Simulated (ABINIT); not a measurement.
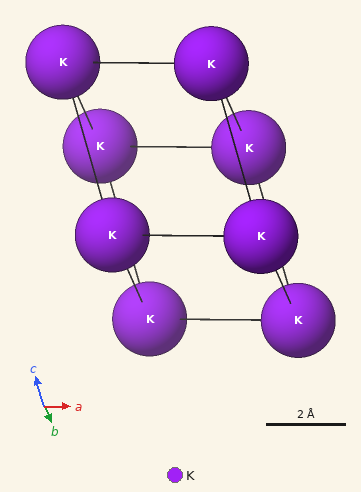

Figure 1. The input geometry (spheres-only view of the cell of the calculation, seen at an oblique angle). An atom can appear more than once, as a periodic image.

## Run report: K, band-structure run (part 1 of 3)

- system: K (Im-3m, 1 atom in the cell)
- method: Kohn-Sham DFT of a periodic cell, r2SCAN, JTH PAW PBE v2.0, no spin polarisation (ABINIT 10.8.3)

The structure derives from a Materials Project entry.

Input:
```
ndtset 2

pp_dirpath "./"
pseudos "K.GGA_PBE-JTH.xml"

acell 3*1.0 Angstrom
rprim
    -2.6975585167     2.6975585167     2.6975585167
     2.6975585167    -2.6975585167     2.6975585167
     2.6975585167     2.6975585167    -2.6975585167
ntypat 1
znucl 19
natom 1
typat 1
xred
     0.0000000000     0.0000000000     0.0000000000

ecut 19.0
pawecutdg 38.0

ixc -497498
usekden 1
pawxcdev 0

occopt 3
tsmear 0.05 eV

nstep 100

iomode 3
prtwf 0
prteig 0
prtebands 0
enunit 1
prtden1 1
prtkden1 1
prtvha1 1
prtvclmb1 1
prtpot1 1

kptopt1 1
ngkpt1 7 7 7
nshiftk1 1
shiftk1 0.0 0.0 0.0
nband1 9
tolvrs1 1.0e-7

iscf2 -2
getden2 1
getkden2 1
nband2 15
nbdbuf2 4
tolwfr2 1.0e-11
kptopt2 -5
ndivsm2 8
prteig2 1
prtvol2 -3
kptbounds2
     0.0000000000     0.0000000000     0.0000000000
     0.5000000000    -0.5000000000     0.5000000000
     0.0000000000     0.0000000000     0.5000000000
     0.0000000000     0.0000000000     0.0000000000
     0.2500000000     0.2500000000     0.2500000000
     0.5000000000    -0.5000000000     0.5000000000
```

Launch command:
```bash
mpirun --bind-to none -np 4 abinit run.abi > log 2>&1
```

Output:
```
.Version 10.8.3 of ABINIT
 DATASET    1 : space group Im -3 m (#229); Bravais cI (body-center cubic)
================================================================================
 Values of the parameters that define the memory need for DATASET  1.
     intxc =       0    ionmov =       0      iscf =      17    lmnmax =      13
     lnmax =       5     mgfft =      36  mpssoang =       3    mqgrid =    3001
     natom =       1  nloc_mem =       2    nspden =       1   nspinor =       1
    nsppol =       1      nsym =      48    n1xccc =       1    ntypat =       1
    occopt =       3   xclevel =       2
       mpw =        2108          nfft =       46656          nkpt =          20
 PAW method is used; the additional fine FFT grid is defined by:
   mgfftf=        50    nfftf =    125000
================================================================================
================================================================================

 DATASET    2 : space group Im -3 m (#229); Bravais cI (body-center cubic)
================================================================================
 Values of the parameters that define the memory need for DATASET  2.
     intxc =       0    ionmov =       0      iscf =      -2    lmnmax =      13
     lnmax =       5     mgfft =      36  mpssoang =       3    mqgrid =    3001
     natom =       1  nloc_mem =       2    nspden =       1   nspinor =       1
    nsppol =       1      nsym =      48    n1xccc =       1    ntypat =       1
    occopt =       3   xclevel =       2
       mpw =        2115          nfft =       46656          nkpt =          48
 PAW method is used; the additional fine FFT grid is defined by:
   mgfftf=        50    nfftf =    125000
================================================================================
================================================================================

--------------------------------------------------------------------------------
------------- Echo of variables that govern the present computation ------------
--------------------------------------------------------------------------------
 -outvars: echo values of preprocessed input variables --------
            acell      1.8897261259E+00  1.8897261259E+00  1.8897261259E+00 Bohr
              amu      3.90983000E+01
             ecut      1.90000000E+01 Hartree
           enunit           1
           getden1          0
           getden2          1
          getkden1          0
          getkden2          1
             iscf1         17
             iscf2         -2
              ixc     -497498
           jdtset        1    2
           kptopt1          1
           kptopt2         -5
         kptrlatt        7    0    0      0    7    0      0    0    7
          kptrlen1     6.18056829E+01
          kptrlen2     3.00000000E+01
            natom           1
            nband1          9
            nband2         15
           nbdbuf1          0
           nbdbuf2          4
           ndtset           2
           ndivsm1          0
           ndivsm2          8
            ngfft          36      36      36
          ngfftdg          50      50      50
             nkpt1         20
             nkpt2         48
            nstep         100
             nsym          48
           ntypat           1
           occopt           3
        pawecutdg      3.80000000E+01 Hartree
         pawxcdev           0
        prtebands           0
           prteig1          0
           prteig2          1
          prtkden           1
           prtpot1          1
           prtpot2          0
         prtvclmb1          1
         prtvclmb2          0
           prtvha1          1
           prtvha2          0
           prtvol1          0
           prtvol2         -3
            prtwf           0
            rprim     -2.6975585167E+00  2.6975585167E+00  2.6975585167E+00
                       2.6975585167E+00 -2.6975585167E+00  2.6975585167E+00
                       2.6975585167E+00  2.6975585167E+00 -2.6975585167E+00
           shiftk1     0.00000000E+00  0.00000000E+00  0.00000000E+00
           shiftk2     5.00000000E-01  5.00000000E-01  5.00000000E-01
          spgroup         229
           tolvrs1     1.00000000E-07
           tolvrs2     0.00000000E+00
           tolwfr1     0.00000000E+00
           tolwfr2     1.00000000E-11
           tsmear      1.83746611E-03 Hartree
            typat      1
          usekden           1
           useylm           1
            znucl       19.00000

================================================================================

 chkinp: Checking input parameters for consistency, jdtset=   1.

 chkinp: Checking input parameters for consistency, jdtset=   2.

================================================================================
== DATASET  1 ==================================================================

--- !DatasetInfo
iteration_state: {dtset: 1, }
dimensions: {natom: 1, nkpt: 20, mband: 9, nsppol: 1, nspinor: 1, nspden: 1, mpw: 2108, }
cutoff_energies: {ecut:  19.0, pawecutdg:  38.0, }
electrons: {nelect:   9.00000000E+00, charge:   0.00000000E+00, occopt:   3.00000000E+00, tsmear:   1.83746611E-03, }
meta: {optdriver: 0, ionmov: 0, optcell: 0, iscf: 17, paral_kgb: 0, }
...

 Real(R)+Recip(G) space primitive vectors, cartesian coordinates (Bohr,Bohr^-1):
 R(1)= -5.0976468  5.0976468  5.0976468  G(1)=  0.0000000  0.0980845  0.0980845
 R(2)=  5.0976468 -5.0976468  5.0976468  G(2)=  0.0980845  0.0000000  0.0980845
 R(3)=  5.0976468  5.0976468 -5.0976468  G(3)=  0.0980845  0.0980845  0.0000000
 Unit cell volume ucvol=  5.2986986E+02 bohr^3
 Angles (23,13,12)=  1.09471221E+02  1.09471221E+02  1.09471221E+02 degrees

 Coarse grid specifications (used for wave-functions):

 getcut: wavevector=  0.0000  0.0000  0.0000  ngfft=  36  36  36
         ecut(hartree)=     19.000   => boxcut(ratio)=   2.07793

 Fine grid specifications (used for densities):

 getcut: wavevector=  0.0000  0.0000  0.0000  ngfft=  50  50  50
         ecut(hartree)=     38.000   => boxcut(ratio)=   2.04153

--- Pseudopotential description ------------------------------------------------
- pspini: atom type   1  psp file is ./K.GGA_PBE-JTH.xml
 Pseudopotential format is: paw10
 basis_size (lnmax)=  5 (lmn_size= 13), orbitals=   0   0   1   1   2
 Spheres core radius: rc_sph= 2.10865939
 Shapefunction is SIN type: shapef(r)=[sin(pi*r/rshp)/(pi*r/rshp)]**2
 Radius for shape functions =  2.00653367
 Compensation charge density is not taken into account in XC energy/potential

   1.15077056E+02                                ecore*ucvol(ha*bohr**3)
--------------------------------------------------------------------------------

================================================================================

--- !BeginCycle
iteration_state: {dtset: 1, }
solver: {iscf: 17, nstep: 100, nline: 4, wfoptalg: 10, }
tolerances: {tolvrs: 1.00E-07, }
...

     iter   Etot(hartree)      deltaE(h)  residm     nres2
 ETOT  1  -25.715195957328    -2.572E+01 8.771E-02 1.094E+00
 ETOT  2  -25.645846498188     6.935E-02 6.730E-03 5.890E-01
 ETOT  3  -25.644984654365     8.618E-04 1.728E-03 1.686E-01
 ETOT  4  -25.644912246256     7.241E-05 6.372E-04 6.692E-02
 ETOT  5  -25.644740984506     1.713E-04 2.558E-04 1.070E-03
 ETOT  6  -25.644745340278    -4.356E-06 9.774E-05 1.169E-03
 ETOT  7  -25.644748446501    -3.106E-06 4.621E-05 9.548E-04
 ETOT  8  -25.644745283949     3.163E-06 5.884E-05 3.622E-05
 ETOT  9  -25.644745097529     1.864E-07 3.722E-05 2.472E-05
 ETOT 10  -25.644745087273     1.026E-08 7.371E-05 7.042E-06
 ETOT 11  -25.644745081545     5.728E-09 4.501E-05 1.580E-06
 ETOT 12  -25.644745080456     1.089E-09 8.163E-05 4.632E-08

 At SCF step   12       nres2   =  4.63E-08 < tolvrs=  1.00E-07 =>converged.

Result for kinetic energy density :

--------------------------------------------------------------------------------
 Total kinetic energy density [Ha/Bohr^3]
)     Maximum=    1.1802E+00  at reduced coord.    0.0000    0.0000    0.0000
)     Minimum=    9.3742E-05  at reduced coord.    0.7400    0.5000    0.2400
   Integrated=    8.2499E+00
--------------------------------------------------------------------------------

 Cartesian components of stress tensor (hartree/bohr^3)
  sigma(1 1)=  3.14450945E-06  sigma(3 2)=  0.00000000E+00
  sigma(2 2)=  3.14450945E-06  sigma(3 1)=  0.00000000E+00
  sigma(3 3)=  3.14450945E-06  sigma(2 1)=  0.00000000E+00

--- !ResultsGS
iteration_state: {dtset: 1, }
comment   : Summary of ground state results
lattice_vectors:
- [ -5.0976468,   5.0976468,   5.0976468, ]
- [  5.0976468,  -5.0976468,   5.0976468, ]
- [  5.0976468,   5.0976468,  -5.0976468, ]
lattice_lengths: [   8.82938,    8.82938,    8.82938, ]
lattice_angles: [109.471, 109.471, 109.471, ] # degrees, (23, 13, 12)
lattice_volume:   5.2986986E+02
convergence: {deltae:  1.089E-09, res2:  4.632E-08, residm:  8.163E-05, diffor: null, }
etotal    :  -2.56447451E+01
entropy   :   0.00000000E+00
fermie    :   3.30160018E-02
cartesian_stress_tensor: # hartree/bohr^3
- [  3.14450945E-06,   0.00000000E+00,   0.00000000E+00, ]
- [  0.00000000E+00,   3.14450945E-06,   0.00000000E+00, ]
- [  0.00000000E+00,   0.00000000E+00,   3.14450945E-06, ]
pressure_GPa:  -9.2515E-02
xred      :
- [  0.0000E+00,   0.0000E+00,   0.0000E+00,  K]
cartesian_forces: # hartree/bohr
- [ -0.00000000E+00,  -0.00000000E+00,  -0.00000000E+00, ]
force_length_stats: {min:   0.00000000E+00, max:   0.00000000E+00, mean:   0.00000000E+00, }
...

 Integrated electronic density in atomic spheres:
 ------------------------------------------------
 Atom  Sphere_radius  Integrated_density
    1        2.10866          7.15367395

================================================================================

 ----iterations are completed or convergence reached----

 Mean square residual over all n,k,spin=   65.953E-08; max=  81.632E-06
 reduced coordinates (array xred) for    1 atoms
       0.000000000000      0.000000000000      0.000000000000
 rms dE/dt=  0.0000E+00; max dE/dt=  0.0000E+00; dE/dt below (all hartree)
    1       0.000000000000      0.000000000000      0.000000000000

 cartesian coordinates (angstrom) at end:
    1      0.00000000000000     0.00000000000000     0.00000000000000

 cartesian forces (hartree/bohr) at end:
    1     -0.00000000000000    -0.00000000000000    -0.00000000000000
 frms,max,avg= 0.0000000E+00 0.0000000E+00   0.000E+00  0.000E+00  0.000E+00 h/b

 cartesian forces (eV/Angstrom) at end:
    1     -0.00000000000000    -0.00000000000000    -0.00000000000000
 frms,max,avg= 0.0000000E+00 0.0000000E+00   0.000E+00  0.000E+00  0.000E+00 e/A
 length scales=  1.889726125908  1.889726125908  1.889726125908 bohr
              =  1.000000000000  1.000000000000  1.000000000000 angstroms
 Fermi (or HOMO) energy (eV) =   0.89841   Average Vxc (eV)=  -5.73392
 Eigenvalues (   eV  ) for nkpt=  20  k points:
 kpt#   1, nband=  9, wtk=  0.00292, kpt=  0.0000  0.0000  0.0000 (reduced coord)
 -32.74087  -15.41127  -15.41127  -15.41127   -1.30037    5.60279    5.60279    5.60279
   6.52267
 prteigrs : prtvol=0 or 1, do not print more k-points.

--- !EnergyTerms
iteration_state     : {dtset: 1, }
comment             : Components of total free energy in Hartree
kinetic             :  8.24986874899004E+00
hartree             :  9.97348154409560E+00
xc                  : -3.96930809111165E+00
Ewald energy        : -1.44565679359671E+01
psp_core            :  2.17179847888449E-01
local_psp           : -3.26002370599391E+01
PAW spherical_terms :  6.94122288822352E+00
internal            : -2.56443600578203E+01
'-kT*entropy'       : -2.47326522448364E-04
total_energy        : -2.56446073843427E+01
total_energy_eV     : -6.97825316661886E+02
...

--- !EnergyTermsDC
iteration_state     : {dtset: 1, }
comment             : '"Double-counting" decomposition of free energy'
band_energy         : -5.80692467450506E+00
Ewald energy        : -1.44565679359671E+01
psp_core            :  2.17179847888449E-01
xc_dc               : -8.57195201685493E+00
PAW spherical_terms :  2.97376702550492E+00
internal            : -2.56444977539337E+01
'-kT*entropy'       : -2.47326522448364E-04
total_energy_dc     : -2.56447450804562E+01
total_energy_dc_eV  : -6.97829063564014E+02
...

--- !EnergyTermsWithPAWCore
iteration_state     : {dtset: 1, }
comment             : 'Components of total free energy, including PAW core contributions'
Total energy        : -6.02296876109732E+02
Total energy DC     : -6.02297013805846E+02
Total energy (eV)   : -1.63893329305697E+04
Total energy DC (eV): -1.63893366774718E+04
...

 Cartesian components of stress tensor (hartree/bohr^3)
  sigma(1 1)=  3.14450945E-06  sigma(3 2)=  0.00000000E+00
  sigma(2 2)=  3.14450945E-06  sigma(3 1)=  0.00000000E+00
  sigma(3 3)=  3.14450945E-06  sigma(2 1)=  0.00000000E+00

-Cartesian components of stress tensor (GPa)         [Pressure= -9.2515E-02 GPa]
- sigma(1 1)=  9.25146622E-02  sigma(3 2)=  0.00000000E+00
- sigma(2 2)=  9.25146622E-02  sigma(3 1)=  0.00000000E+00
- sigma(3 3)=  9.25146622E-02  sigma(2 1)=  0.00000000E+00

================================================================================
== DATASET  2 ==================================================================

--- !DatasetInfo
iteration_state: {dtset: 2, }
dimensions: {natom: 1, nkpt: 48, mband: 15, nsppol: 1, nspinor: 1, nspden: 1, mpw: 2115, }
cutoff_energies: {ecut:  19.0, pawecutdg:  38.0, }
electrons: {nelect:   9.00000000E+00, charge:   0.00000000E+00, occopt:   3.00000000E+00, tsmear:   1.83746611E-03, }
meta: {optdriver: 0, ionmov: 0, optcell: 0, iscf: -2, paral_kgb: 0, }
...

 mkfilename : getden/=0, take file _DEN from output of DATASET   1.

 mkfilename : getkden/=0, take file _KDEN from output of DATASET   1.

 Real(R)+Recip(G) space primitive vectors, cartesian coordinates (Bohr,Bohr^-1):
 R(1)= -5.0976468  5.0976468  5.0976468  G(1)=  0.0000000  0.0980845  0.0980845
 R(2)=  5.0976468 -5.0976468  5.0976468  G(2)=  0.0980845  0.0000000  0.0980845
 R(3)=  5.0976468  5.0976468 -5.0976468  G(3)=  0.0980845  0.0980845  0.0000000
 Unit cell volume ucvol=  5.2986986E+02 bohr^3
 Angles (23,13,12)=  1.09471221E+02  1.09471221E+02  1.09471221E+02 degrees

 Coarse grid specifications (used for wave-functions):

 getcut: wavevector=  0.0000  0.0000  0.0000  ngfft=  36  36  36
         ecut(hartree)=     19.000   => boxcut(ratio)=   2.07793

 Fine grid specifications (used for densities):

 getcut: wavevector=  0.0000  0.0000  0.0000  ngfft=  50  50  50
         ecut(hartree)=     38.000   => boxcut(ratio)=   2.04153
--------------------------------------------------------------------------------
```

The r2SCAN band structure behind this took 35 s of wall time on 4 MPI ranks of Arm Neoverse V2. The host was shared with other jobs.
